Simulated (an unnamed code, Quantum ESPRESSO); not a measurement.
## Cr (Im-3m): electron–phonon coupling with Quantum ESPRESSO

Wanted: phonons, linewidths and couplings of Cr (Im-3m) from a second program. The first relaxation steps of the session are not shown, so no cell shown is the starting entry, unless a step says so.

Program: the unnamed code and Quantum ESPRESSO 7.5. Level of theory: DFT PBE, scalar-relativistic, plane waves, PAW, in the first sound run; inputs show where later runs differ. Results are calculated unless marked as measured.

### 1. The cell after earlier relaxation steps

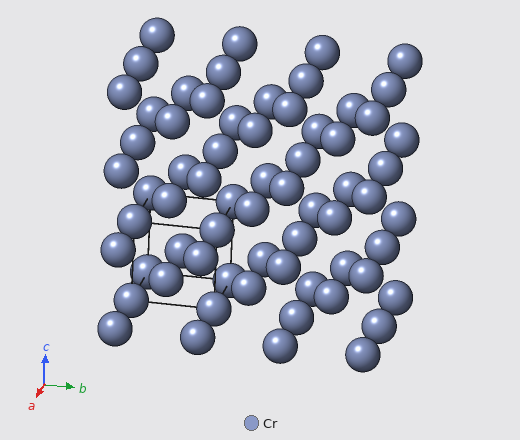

The cell as given, slightly off an axis (chromium light blue). 2×3×3 cells are drawn. This picture shows the conventional cell, with its axes. Some periodic images of atoms are drawn too.

Coordinates:

```cif
data_structure
_symmetry_space_group_name_H-M 'Im-3m'
_symmetry_Int_Tables_number 229
_cell_length_a 2.8497
_cell_length_b 2.8497
_cell_length_c 2.8497
_cell_angle_alpha 90.000
_cell_angle_beta 90.000
_cell_angle_gamma 90.000
_cell_volume 23.14
loop_
_atom_site_label
_atom_site_type_symbol
_atom_site_symmetry_multiplicity
_atom_site_Wyckoff_symbol
_atom_site_fract_x
_atom_site_fract_y
_atom_site_fract_z
_atom_site_occupancy
Cr1 Cr 2 a 0.00000 0.00000 0.00000 1
```

### 2. Relaxation

The structure is brought to rest under this functional. Earlier relaxation steps are not shown.

The input, input.yaml:

```yaml
crystal:
  lattice:
    - [-1.4248462236, 1.4248462236, 1.4248462236]
    - [1.4248462236, -1.4248462236, 1.4248462236]
    - [1.4248462236, 1.4248462236, -1.4248462236]
  atoms:
    - { symbol: Cr, position: [0.0, 0.0, 0.0] }
kpoints:
  mp_grid: { grid: [14, 14, 14] }
hamiltonian:
  xc: pbe
scf:
  occupations: { method: gaussian, width: 0.1 }
output:
  forces: true
  stress: true
  eigenvalues: true
relax:
  adjacent_minimum: "off"
  f_tol: 0.005
  max_steps: 80
  cell: { stress_tol: 0.05 }
```

Command:

```sh
> dft run input.yaml --threads 4 --pin off --max-ram 8192MiB --backend cpu --events-out ev --progress --plain --runs-dir out
```

Numbers of over 12 decimals in the logs are rounded to 6 here.

Log:

```text
[the first part of the log is left out]
  E_local      = -1174.744766  (includes V_loc(G=0)·N_el)
  E_nonlocal   = 78.356400
  E_hartree    = 513.234194
  E_xc         = -140.280680
  E_vxc        = -179.000341  (∫ρ·V_xc dr)
  E_paw        = -1194.689657  (= ΣΔE_a)
  E_vpaw       = -239.019786  (= ΣTr[D̂ρ^β])
  E_aug_tail   = 0.000304  (compensation charges beyond the density's cutoff)
  E_ewald      = -1803.047652
  E_smearing   = -0.005843  (= −TS)
  E_closure    = 0.000000  (closes the sum)
  Σ components = -3377.733819   (vs F -3377.733819, Δ=0.00e0)
--- Forces (eV/Å), atoms counted from 1 ---
  atom   1  Cr    -0.00000000     0.00000000     0.00000000
  max |Σ_I F_I| component: 6.37e-32 eV/Å
--- Stress (GPa, compression-positive) ---
       -0.003535      -0.000000      -0.000000
        0.000000      -0.003535      -0.000000
       -0.000000       0.000000      -0.003535
  P = ⅓ Tr σ = -0.0035 GPa (-0.035 kbar)
--- Band table (eV; the first three rows and the last of 104) ---
  k-point 0: bands = ["-52.4536", "-23.2315", "-23.2315", "-23.2315", "11.5408", "18.5307", "18.5307", "18.5307", "20.5977", "20.5977", "41.7196"]
  k-point 1: bands = ["-52.4434", "-23.2790", "-23.2461", "-23.2318", "11.7643", "18.4440", "18.5154", "18.6834", "20.5021", "20.6042", "41.1512"]
  k-point 2: bands = ["-52.4148", "-23.4112", "-23.2871", "-23.2326", "12.4024", "18.2074", "18.4329", "19.1244", "20.3168", "20.6277", "39.6303"]
  k-point 103: bands = ["-52.1016", "-23.8648", "-23.8648", "-23.8648", "15.1093", "15.1093", "21.9074", "21.9074", "21.9074", "30.0081", "30.0081"]
--- Relaxed structure (3 steps of the walk, 3 accepted, 1 SCFs on fresh bases) ---
  F+E_penalty+E_count = -3377.73381937 eV   max|allowed force component| = 0.000e0 eV/Å   (the final SCF, on the basis selected at the relaxed cell)
  cell:  # Å, volume = 11.5535 Å³
    - [-1.424133, 1.424133, 1.424133]
    - [1.424133, -1.424133, 1.424133]
    - [1.424133, 1.424133, -1.424133]
  atoms:
    - { symbol: Cr, position: [0.0, 0.0, 0.0] }
```

Run time: 2.1 s. Hardware: 4 threads of Arm Neoverse N1, shared host; peak memory 0.28 GiB.

Little changed from the start: no atom moved by 0.005 Å and no cell edge by 0.1 %.

Numbers from this step:

```yaml
pressure: -0.003535 GPa
volume_per_atom: 11.55 Å³
metallic_on_mesh: yes
gap_on_the_k_mesh: 0 eV
```

The largest force is now zero by symmetry and the largest stress component 0.0035 GPa.

### 3. Second program, ground state

ph.x needs a tightly converged ground state on the same k mesh; the cell is that of the step before.

This step: DFT PBE, scalar-relativistic, plane waves, GBRV ultrasoft pseudopotentials (Quantum ESPRESSO 7.5).

The input, pw.in:

```
&CONTROL
  calculation = 'scf'
  prefix      = 'x'
  outdir      = './tmp'
  pseudo_dir  = './pseudo'
  tprnfor     = .true.
  tstress     = .true.
/
&SYSTEM
  ibrav       = 0
  nat         = 1
  ntyp        = 1
  ecutwfc     = 52.0
  ecutrho     = 416.0
  occupations = 'smearing'
  smearing    = 'fd'
  degauss     = 0.00734986
  nbnd        = 14
/
&ELECTRONS
  conv_thr    = 1.0d-11
  mixing_beta = 0.5
/
ATOMIC_SPECIES
 Cr     51.9961  Cr.upf
CELL_PARAMETERS angstrom
    -1.424133133    1.424133133    1.424133133
     1.424133133   -1.424133133    1.424133133
     1.424133133    1.424133133   -1.424133133
ATOMIC_POSITIONS crystal
 Cr     0.000000000   0.000000000   0.000000000
K_POINTS automatic
 15 15 15 0 0 0
```

Command:

```sh
> OMP_NUM_THREADS=1 mpirun -n 4 pw.x -nk 4 -in pw.in > pw.x.log
```

Log:

```text
Program PWSCF v.7.5

     This program is part of the open-source Quantum ESPRESSO suite
     for quantum simulation of materials; please cite
         "P. Giannozzi et al., J. Phys.:Condens. Matter 21 395502 (2009);
         "P. Giannozzi et al., J. Phys.:Condens. Matter 29 465901 (2017);
         "P. Giannozzi et al., J. Chem. Phys. 152 154105 (2020);
     in publications or presentations arising from this work. More details at

     Message from routine setup:
     using ibrav=0 with symmetry is DISCOURAGED, use correct ibrav instead

     G-vector sticks info
     --------------------
     sticks:   dense  smooth     PW     G-vecs:    dense   smooth      PW
     Sum         677     341    117                11057     3997     791

     Using Slab Decomposition

     bravais-lattice index     =            0
     lattice parameter (alat)  =       4.6613  a.u.
     unit-cell volume          =      77.9666 (a.u.)^3
     number of atoms/cell      =            1
     number of atomic types    =            1
     number of electrons       =        14.00
     number of Kohn-Sham states=           14
     kinetic-energy cutoff     =      52.0000  Ry
     charge density cutoff     =     416.0000  Ry
     scf convergence threshold =      1.0E-11
     mixing beta               =       0.5000
     number of iterations used =            8  plain     mixing
     Exchange-correlation=  SLA  PW   PBX  PBC
                           (   1   4   3   4   0   0   0)

     celldm(1)=   4.661333  celldm(2)=   0.000000  celldm(3)=   0.000000
     celldm(4)=   0.000000  celldm(5)=   0.000000  celldm(6)=   0.000000

     crystal axes: (cart. coord. in units of alat)
               a(1) = (  -0.577350   0.577350   0.577350 )
               a(2) = (   0.577350  -0.577350   0.577350 )
               a(3) = (   0.577350   0.577350  -0.577350 )

     reciprocal axes: (cart. coord. in units 2 pi/alat)
               b(1) = ( -0.000000  0.866025  0.866025 )
               b(2) = (  0.866025 -0.000000  0.866025 )
               b(3) = (  0.866025  0.866025  0.000000 )

     PseudoPot. # 1 for Cr read from file:
     ./pseudo/Cr.upf
     Pseudo is Ultrasoft + core correction, Zval = 14.0
     Using radial grid of  857 points,  6 beta functions with:
                l(1) =   0
                l(2) =   0
                l(3) =   1
                l(4) =   1
                l(5) =   2
                l(6) =   2
     Q(r) pseudized with  8 coefficients,  rinner =    0.950   0.950   0.950
                                                       0.950   0.950

     atomic species   valence    mass     pseudopotential
     Cr               14.00    51.99610     Cr( 1.00)

     48 Sym. Ops., with inversion, found

   Cartesian axes

     site n.     atom                  positions (alat units)
         1        Cr     tau(   1) = (   0.0000000   0.0000000   0.0000000  )

     number of k points=   120  Fermi-Dirac smearing, width (Ry)=  0.0073

     Number of k-points >= 100: set verbosity='high' to print them.

     Dense  grid:    11057 G-vectors     FFT dimensions: (  32,  32,  32)

     Smooth grid:     3997 G-vectors     FFT dimensions: (  24,  24,  24)

     Check: negative core charge=   -0.000005

     Initial potential from superposition of free atoms

     starting charge      13.0000, renormalised to      14.0000

     negative rho (up, down):  8.006E-04 0.000E+00
     Starting wfcs are   10 randomized atomic wfcs +    4 random wfcs

     Self-consistent Calculation

     iteration #  1     ecut=    52.00 Ry     beta= 0.50
     Davidson diagonalization with overlap
     ethr =  1.00E-02,  avg # of iterations =  5.0

     negative rho (up, down):  1.088E-03 0.000E+00

     total energy              =    -174.84201320 Ry
     estimated scf accuracy    <       2.04481940 Ry

     iteration #  2     ecut=    52.00 Ry     beta= 0.50
     Davidson diagonalization with overlap
     ethr =  1.00E-02,  avg # of iterations =  2.0

     negative rho (up, down):  8.794E-04 0.000E+00

     total energy              =    -175.40287383 Ry
     estimated scf accuracy    <       0.39939516 Ry

     iteration #  3     ecut=    52.00 Ry     beta= 0.50
     Davidson diagonalization with overlap
     ethr =  2.85E-03,  avg # of iterations =  1.3

     negative rho (up, down):  8.192E-04 0.000E+00

     total energy              =    -175.49103491 Ry
     estimated scf accuracy    <       0.00634503 Ry

     iteration #  4     ecut=    52.00 Ry     beta= 0.50
     Davidson diagonalization with overlap
     ethr =  4.53E-05,  avg # of iterations =  2.3

     negative rho (up, down):  8.040E-04 0.000E+00

     total energy              =    -175.49294444 Ry
     estimated scf accuracy    <       0.00785840 Ry

     iteration #  5     ecut=    52.00 Ry     beta= 0.50
     Davidson diagonalization with overlap
     ethr =  4.53E-05,  avg # of iterations =  1.4

     negative rho (up, down):  8.056E-04 0.000E+00

     total energy              =    -175.49416348 Ry
     estimated scf accuracy    <       0.00004723 Ry

     iteration #  6     ecut=    52.00 Ry     beta= 0.50
     Davidson diagonalization with overlap
     ethr =  3.37E-07,  avg # of iterations =  2.1

     negative rho (up, down):  8.054E-04 0.000E+00

     total energy              =    -175.49417881 Ry
     estimated scf accuracy    <       0.00000049 Ry

     iteration #  7     ecut=    52.00 Ry     beta= 0.50
     Davidson diagonalization with overlap
     ethr =  3.51E-09,  avg # of iterations =  2.0

     negative rho (up, down):  8.057E-04 0.000E+00

     total energy              =    -175.49417868 Ry
     estimated scf accuracy    <       0.00000054 Ry

     iteration #  8     ecut=    52.00 Ry     beta= 0.50
     Davidson diagonalization with overlap
     ethr =  3.51E-09,  avg # of iterations =  1.9

     negative rho (up, down):  8.057E-04 0.000E+00

     total energy              =    -175.49417881 Ry
     estimated scf accuracy    <       0.00000002 Ry

     iteration #  9     ecut=    52.00 Ry     beta= 0.50
     Davidson diagonalization with overlap
     ethr =  1.46E-10,  avg # of iterations =  1.4

     negative rho (up, down):  8.057E-04 0.000E+00

     total energy              =    -175.49417881 Ry
     estimated scf accuracy    <          6.3E-10 Ry

     iteration # 10     ecut=    52.00 Ry     beta= 0.50
     Davidson diagonalization with overlap
     ethr =  4.52E-12,  avg # of iterations =  2.0

     negative rho (up, down):  8.057E-04 0.000E+00

     total energy              =    -175.49417881 Ry
     estimated scf accuracy    <          6.2E-11 Ry

     iteration # 11     ecut=    52.00 Ry     beta= 0.50
     Davidson diagonalization with overlap
     ethr =  4.44E-13,  avg # of iterations =  1.6

     negative rho (up, down):  8.057E-04 0.000E+00

     End of self-consistent calculation

     Number of k-points >= 100: set verbosity='high' to print the bands.

     the Fermi energy is    19.4890 ev

!    total energy              =    -175.49417881 Ry
     estimated scf accuracy    <          2.9E-12 Ry
     smearing contrib. (-TS)   =      -0.00205582 Ry
     internal energy E=F+TS    =    -175.49212299 Ry

     The total energy is F=E-TS. E is the sum of the following terms:
     one-electron contribution =     -57.13598182 Ry
     hartree contribution      =      36.60482671 Ry
     xc contribution           =     -22.43940969 Ry
     ewald contribution        =    -132.52155819 Ry

     convergence has been achieved in  11 iterations

     negative rho (up, down):  8.057E-04 0.000E+00

     Forces acting on atoms (cartesian axes, Ry/au):

     atom    1 type  1   force =     0.00000000    0.00000000    0.00000000

     Total force =     0.000000     Total SCF correction =     0.000000

     Computing stress (Cartesian axis) and pressure

     negative rho (up, down):  8.057E-04 0.000E+00
          total   stress  (Ry/bohr**3)                   (kbar)     P=       -0.53
  -0.00000359   0.00000000  -0.00000000           -0.53        0.00       -0.00
  -0.00000000  -0.00000359  -0.00000000           -0.00       -0.53       -0.00
  -0.00000000   0.00000000  -0.00000359           -0.00        0.00       -0.53

     Writing all to output data dir ./tmp/x.save/ :
     XML data file, charge density, pseudopotentials, collected wavefunctions

   JOB DONE.
```

Hardware: 4 MPI ranks.

Numbers from this step:

- pressure: -0.05300 GPa

With these potentials, mesh and smearing the cell is at -0.053 GPa.

(Continued in part 2 of 2.)

[Logs are printed without paths, hosts, clocks, repeated set-up lines and the standing remarks that a program may print on its own settings, such as how far it seeks lower states.]

[Hosts, paths, dates, database ids (printed as entryN), source tags and the programs' standing remarks are cut or masked in the printed files.]
